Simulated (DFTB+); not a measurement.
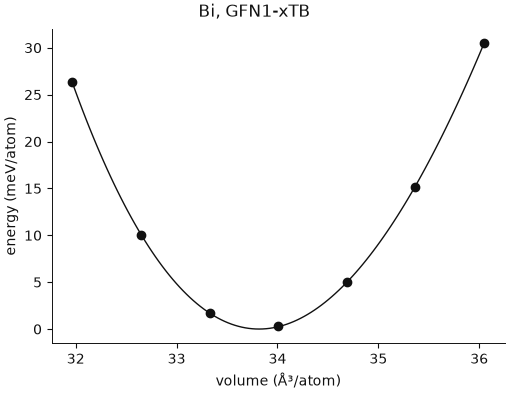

The plot gives the computed energy against volume for Bi, space group Cmmm (No. 65).

Cell as given: a = 4.568 Å, b = 4.568 Å, c = 3.259 Å, α = 89.97°, β = 89.97°, γ = 89.25°; 2 atoms.

Method: tight-binding or semiempirical theory, no spin polarisation; energies at scaled volumes of the given cell, shape and fractions fixed, counted from the fit's minimum, third-order Birch-Murnaghan fit (DFTB+ 25.1). Level: GFN1-xTB.

k mesh 5×5×7; occupations Fermi–Dirac; smearing width 0.05 eV; potentials the method's own minimal valence basis.

How stiff is the solid, and where is its volume at rest?

Answer. A third-order Birch–Murnaghan fit gives V0 = 33.82 Å³/atom, B0 = 74.8 GPa and B′ = 4.6.

Keep in mind: older periodic electrostatics; spin-orbit coupling left out, heavy elements; shape and atomic fractions are frozen while scaling, which makes layered, chain and framework solids too stiff.

Time and hardware: the DFTB+ run behind this took 2.8 s of wall time on one thread of Intel Xeon Platinum 8488C (Sapphire Rapids). The host was shared, so the time is rough.
